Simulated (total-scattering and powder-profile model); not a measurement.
# Distances between atoms in Al₂FeO₄: the function G(r)

Hercynite (Al₂FeO₄) (space group Fd3̄m, No. 227), a = 8.156 Å. G(r) = 4πr(ρ(r) − ρ₀) was simulated for X-rays from the atoms' positions and thermal motion, cut at Q = 25 Å⁻¹ as a measurement would be.

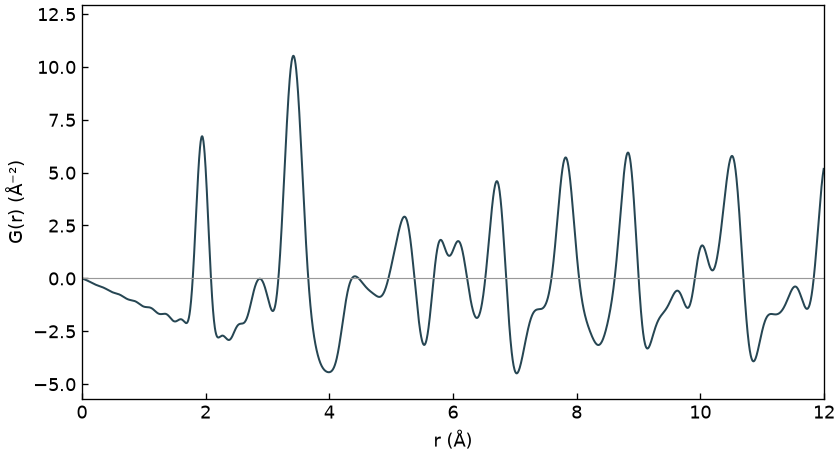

The first peak, at 1.94 Å, comes from Al–O pairs: in the structure Al has six O neighbours at 1.94 Å. Fe–O pairs at 1.95 Å lie under the same peak or beside it. Next come O–O pairs at 2.58 Å. Below the first distance there are no pairs, so G(r) falls along −4πρ₀r, here with ρ₀ = 0.103 atoms/Å³; the ripples on that line and between the peaks come from the cut at Q = 25 Å⁻¹. With X-rays a pair counts by the product of its electrons: Fe–Fe weighs 11 times as much as O–O.
